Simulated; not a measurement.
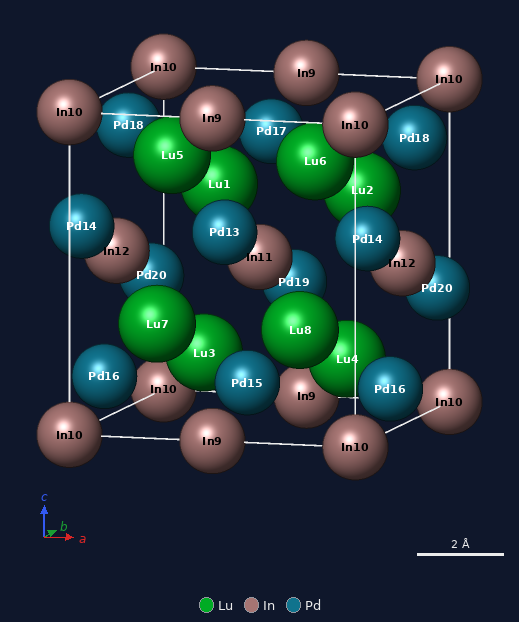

The structure as given in the input (spheres-only view of the cell of the calculation, seen slightly off an axis; atoms are numbered from 1 in the order of the input). An atom can appear more than once, as a periodic image.

## Single-point calculation, with input and output: Lu2InPd2 (part 1 of 2)

System: Lu2InPd2 (P4/mbm, 20 atoms in the cell).
Method: DFT, PBEsol, plane waves, PAW, no spin polarisation.

The structure derives from a Materials Project entry. Figures and captions count atoms from 1; the log counts them from 0 in places.

Log
```
Warning: basis.ecutwfc = 200.00368890801178 eV is below the records' recommended 420 eV, and the density's cutoff is lower with it unless basis.ecutrho_ratio is high enough to keep the records' density cutoff: compare with a run at a higher cutoff
scf.n_extra_bands = 8 over 198 filled bands (N_el = 396.0): the run solves 206 bands
Engine: dft, aarch64-unknown-linux-gnu
Pseudopotentials: kind: paw
Pseudopotential: Lu, paw, valence charge 25, recommended cutoff 420 eV (normal), Lu.paw
Pseudopotential: In, paw, valence charge 13, recommended cutoff 420 eV (normal), In.paw
Pseudopotential: Pd, paw, valence charge 18, recommended cutoff 420 eV (normal), Pd.paw
Functional definition: PBEsol
  exchange = pbesol_x
  correlation = pbesol_c
Crystal: 20 atoms, lattice volume = 405.706 Å³
Basis set: ecut = 200.00368890801178 eV, 2601 PW (Γ), exchange–correlation on 72×72×72 points (8 copies of the dense FFT grid, shifted against one another)
Bands: 206, of which v1, the nominal top of the filled ones, is band 198 counted from 1 (197 counted from 0)
Symmetry: 32 space group operations
Space group: P4/mbm (ITA 127), of the structure as read, at distance tolerance 7.4e-5 Å
k-points: 18 of 64
Non-local potential: Lu, projectors of the file, l = 0: 3, l = 1: 2, l = 2: 2, l = 3: 3
Non-local potential: In, projectors of the file, l = 0: 2, l = 1: 2, l = 2: 2, l = 3: 2
Non-local potential: Pd, projectors of the file, l = 0: 2, l = 1: 2, l = 2: 2, l = 3: 1
PAW form: soft (Blöchl's): semilocal exchange-correlation on the pseudo side does not see the compensation charge
PAW frozen core: Lu, regenerated for the run's functional, and the local potential with it (the file was generated under x = pbe(κ = 0.804, μ = 0.2195149727645171), c = pbe(β = 0.06672455060314922))
PAW frozen core: In, regenerated for the run's functional, and the local potential with it (the file was generated under x = pbe(κ = 0.804, μ = 0.2195149727645171), c = pbe(β = 0.06672455060314922))
PAW frozen core: Pd, regenerated for the run's functional, and the local potential with it (the file was generated under x = pbe(κ = 0.804, μ = 0.2195149727645171), c = pbe(β = 0.06672455060314922))
PAW one-centre angular grid: Lu, 590 points (default); XC on 64 Gauss nodes
PAW one-centre angular grid: In, 590 points (default); XC on 64 Gauss nodes
PAW one-centre angular grid: Pd, 590 points (default); XC on 64 Gauss nodes
Initial density: superposition of atomic densities (neutral atoms: chi_scale 0, normalization atom), corrected by the library's trained network
Initial wavefunctions: pseudopotential atomic-orbital guess
Functional: x = pbesol(κ = 0.804, μ = 0.12345679012345678), c = pbesol(β = 0.046)
SCF iter   1: F=—  HF=-194114.542528 eV  |F-HF|=—  |Δ(HF+E_count)|=         —  Δρ=1.31e-1  dr2=4.57e1  ethr=1.77e-3  ⟨swp⟩=4.2  Hψ=10887  notcnv=0
preconditioner: auto → Resta (q_TF=auto, 2.717 Å⁻¹)  ε∞=13.2  [insulator: Δε(μ)=0.049 eV  Ē_g=9.399 eV  σ=0.050 eV  W_gap=0.50  n_scr=138 (ndim 8)  ℏωp=32.8 eV  f_vac=0.000  D(μ)=10.16/eV (n_scr^D=72)  ε∞_Penn≈13.2]
SCF iter   2: F=—  HF=-194075.746375 eV  |F-HF|=—  |Δ(HF+E_count)|=    3.88e1  Δρ=4.16e-2  dr2=4.42e0  ethr=1.77e-3  ⟨swp⟩=3.0  Hψ=9434  notcnv=0  defer=33
SCF iter   3: F=—  HF=-194074.034109 eV  |F-HF|=—  |Δ(HF+E_count)|=    1.71e0  Δρ=2.47e-2  dr2=1.63e0  ethr=1.12e-3  ⟨swp⟩=2.0  Hψ=8283  notcnv=0  defer=33
SCF iter   4: F=—  HF=-194073.501270 eV  |F-HF|=—  |Δ(HF+E_count)|=   5.33e-1  Δρ=6.59e-3  dr2=2.38e-1  ethr=4.12e-4  ⟨swp⟩=3.0  Hψ=8422  notcnv=0  defer=33
SCF iter   5: F=—  HF=-194073.414108 eV  |F-HF|=—  |Δ(HF+E_count)|=   8.72e-2  Δρ=1.28e-3  dr2=6.91e-3  ethr=6.02e-5  ⟨swp⟩=2.0  Hψ=7188  notcnv=0  defer=33
SCF iter   6: F=—  HF=-194073.417478 eV  |F-HF|=—  |Δ(HF+E_count)|=   3.37e-3  Δρ=5.26e-4  dr2=9.57e-4  ethr=1.74e-6  ⟨swp⟩=2.0  Hψ=7111  notcnv=0  defer=33
SCF iter   7: F=—  HF=-194073.417237 eV  |F-HF|=—  |Δ(HF+E_count)|=   2.41e-4  Δρ=7.09e-5  dr2=2.16e-5  ethr=2.42e-7  ⟨swp⟩=2.0  Hψ=5736  notcnv=0  defer=33
SCF iter   8: F=—  HF=-194073.418757 eV  |F-HF|=—  |Δ(HF+E_count)|=   1.52e-3  Δρ=2.72e-5  dr2=3.88e-6  ethr=5.44e-9  ⟨swp⟩=2.0  Hψ=7107  notcnv=0  defer=33
SCF iter   9: F=—  HF=-194073.418756 eV  |F-HF|=—  |Δ(HF+E_count)|=   8.34e-7  Δρ=6.27e-6  dr2=1.88e-7  ethr=9.81e-10  ⟨swp⟩=2.0  Hψ=6528  notcnv=0  defer=33
SCF iter  10: F=—  HF=-194073.418756 eV  |F-HF|=—  |Δ(HF+E_count)|=   3.47e-8  Δρ=1.17e-6  dr2=6.58e-9  ethr=4.75e-11  ⟨swp⟩=2.0  Hψ=4716  notcnv=0  defer=33
SCF iter  11: F=—  HF=-194073.418756 eV  |F-HF|=—  |Δ(HF+E_count)|=   1.83e-9  Δρ=1.84e-7  dr2=2.54e-10  ethr=1.66e-12  ⟨swp⟩=2.0  Hψ=7104  notcnv=0  defer=33
SCF iter  12: F=—  HF=-194073.418756 eV  |F-HF|=—  |Δ(HF+E_count)|=  5.82e-11  Δρ=7.29e-8  dr2=2.92e-11  ethr=1.00e-12  ⟨swp⟩=1.0  Hψ=3675  notcnv=0  defer=33
SCF iter  13: F=-194073.418756 eV  HF=-194073.418756 eV  |F-HF|=0.00e0  |Δ(HF+E_count)|=    0.00e0  Δρ=2.46e-8  dr2=1.69e-12  ethr=1.00e-12  ⟨swp⟩=7.1  Hψ=15156  notcnv=0
SCF 1 converged in 13 iterations: F = -194073.418756 eV  dr2 = 1.69e-12
  greatest PAW one-centre occupation: 1.066 electrons in one spin orbital (limit 2), on the In atom at site 11 (counted from 0), in its partial waves of l = 2
```

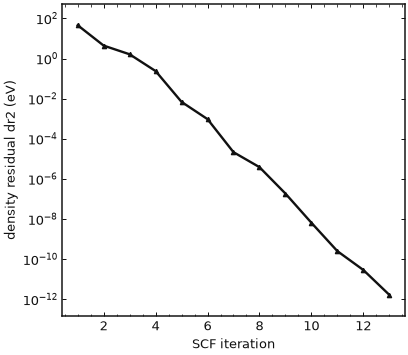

Convergence of the self-consistent field: density residual dr2 against the SCF iteration. The residual falls at every step.

```
SCF converged after 13 iterations
Free energy (F): -194073.418756 eV
Harris-Foulkes:  -194073.418756 eV  (|F-HF|=0.00e0)
Internal energy: -194073.405755 eV  (E = F + TS)
E sigma→0 (E₀):  -194073.412255 eV
Entropy (-TS):   -0.013002 eV (-0.650 meV/atom)
Fermi energy:    16.584437 eV
--- Per-component energies (eV) ---
  E_band       = -1895.743521
  E_kinetic    = 8960.470085
  E_local      = -73074.174991  (includes V_loc(G=0)·N_el)
  E_nonlocal   = 8415.113273
  E_hartree    = 30542.278061
  E_xc         = -4038.532302
  E_vxc        = -4290.255594  (∫ρ·V_xc dr)
  E_paw        = -104640.601324  (= ΣΔE_a)
  E_vpaw       = -2991.570544  (= ΣTr[D̂ρ^β])
  E_aug_tail   = 0.118407  (compensation charges beyond the density's cutoff)
  E_ewald      = -60250.978107
  E_core_change = 12.901144  (= ΣΔE_core)
  E_smearing   = -0.013002  (= −TS)
  E_closure    = 0.000000  (closes the sum)
  Σ components = -194073.418756   (vs F -194073.418756, Δ=0.00e0)
--- Forces (eV/Å), atoms counted from 1 ---
  atom   1  Lu    -0.05052370    -0.05052370    -0.00000000
  atom   2  Lu    -0.05052370    -0.05052370    -0.00000000
  atom   3  Lu     0.05052370    -0.05052370    -0.00000000
  atom   4  Lu     0.05052370    -0.05052370    -0.00000000
  atom   5  Lu    -0.05052370     0.05052370     0.00000000
  atom   6  Lu    -0.05052370     0.05052370     0.00000000
  atom   7  Lu     0.05052370     0.05052370     0.00000000
  atom   8  Lu     0.05052370     0.05052370     0.00000000
  atom   9  In    -0.00000000    -0.00000000    -0.00000000
  atom  10  In    -0.00000000    -0.00000000    -0.00000000
  atom  11  In    -0.00000000    -0.00000000    -0.00000000
  atom  12  In    -0.00000000    -0.00000000     0.00000000
  atom  13  Pd    -0.04573757     0.04573757    -0.00000000
  atom  14  Pd    -0.04573757     0.04573757    -0.00000000
  atom  15  Pd     0.04573757     0.04573757    -0.00000000
  atom  16  Pd     0.04573757     0.04573757    -0.00000000
  atom  17  Pd    -0.04573757    -0.04573757     0.00000000
  atom  18  Pd    -0.04573757    -0.04573757     0.00000000
  atom  19  Pd     0.04573757    -0.04573757     0.00000000
  atom  20  Pd     0.04573757    -0.04573757     0.00000000
  max |Σ_I F_I| component: 3.47e-17 eV/Å
--- Stress (GPa, compression-positive) ---
        4.539314      -0.000000       0.000000
       -0.000000       4.539314       0.000000
        0.000000       0.000000       0.344802
  P = ⅓ Tr σ = 3.1411 GPa (31.411 kbar)
--- Band table (eV; the first three rows and the last of 18) ---
  k-point 0: bands = ["-70.9712", "-70.9709", "-70.9672", "-70.9664", "-70.9613", "-70.9613", "-70.9602", "-70.9602", "-41.3299", "-41.3109", "-41.2996", "-41.2996", "-41.2944", "-41.2944", "-41.2828", "-41.2813", "-35.9225", "-35.8642", "-35.8523", "-35.8239", "-35.8126", "-35.7713", "-35.7713", "-35.7416", "-35.7416", "-35.7377", "-35.7031", "-35.7016", "-35.6994", "-35.6994", "-35.6899", "-35.6850", "-35.6850", "-35.6474", "-35.6424", "-35.6137", "-35.6137", "-35.6091", "-35.5858", "-35.5858",
      "-11.3891", "-11.3167", "-11.3167", "-11.2792", "-11.2759", "-11.2759", "-11.2700", "-11.2519", "-11.2448", "-11.2448", "-11.2410", "-11.2388", "-11.2342", "-11.2342", "-11.2226", "-11.2057", "-11.1589", "-11.1589", "-11.1545", "-11.1545", "-11.0563", "-11.0553", "-11.0414", "-11.0414", "1.2222", "1.2222", "1.2309", "1.2478", "1.3135", "1.3135", "1.3348", "1.3504", "1.3908", "1.4370", "1.5064", "1.5081", "1.5499", "1.5499", "1.5544", "1.5703",
      "1.5703", "1.5971", "1.6148", "1.7493", "4.9363", "4.9628", "4.9628", "4.9973", "4.9973", "5.0040", "5.0040", "5.0077", "5.0077", "5.0247", "5.0291", "5.0368", "5.0672", "5.0672", "5.0703", "5.0858", "5.0861", "5.0897", "5.0907", "5.0961", "5.0961", "5.0970", "5.1020", "5.1050", "5.1081", "5.1081", "5.1101", "5.1112", "5.1112", "5.1141", "5.1141", "5.1264", "5.1295", "5.1338", "5.1377", "5.1396",
      "5.1421", "5.1421", "5.1610", "5.1642", "5.1642", "5.1652", "5.1689", "5.1745", "5.1745", "5.1782", "5.1782", "5.1883", "5.1891", "5.2025", "5.2025", "5.2309", "5.2443", "5.3607", "5.3607", "5.4361", "8.3097", "9.8838", "10.9366", "11.2923", "11.5044", "11.6248", "11.6248", "11.7875", "12.0186", "12.1203", "12.2288", "12.2288", "12.2852", "12.3520", "12.3625", "12.4347", "12.4347", "12.4458", "12.4458", "12.4970",
      "12.6343", "12.6484", "12.6546", "12.8780", "12.9444", "12.9444", "13.0216", "13.0333", "13.0333", "13.0500", "13.1167", "13.1596", "13.1596", "13.1626", "13.1626", "13.1960", "13.1960", "13.3967", "13.4344", "13.4711", "13.7026", "13.7026", "13.7567", "13.7567", "13.7992", "14.1273", "14.1871", "14.2744", "14.8019", "14.8223", "14.9700", "14.9700", "15.3689", "15.5503", "15.5503", "15.9720", "15.9908", "16.2528", "16.4503", "16.4503",
      "16.5816", "16.5816", "16.9256", "17.5925", "18.3472", "18.4264"]
```

Cost: the run behind this (20 atoms in its input) needed 10 s of wall time on 8 threads of Arm Neoverse V2, with a peak memory of 1.7 GiB. Launch command: `dft run input.yaml --threads 8 --pin off --max-ram 14336MiB --backend cpu --events-out ev --progress --plain --runs-dir out`. The host was shared, and the program was a development build.
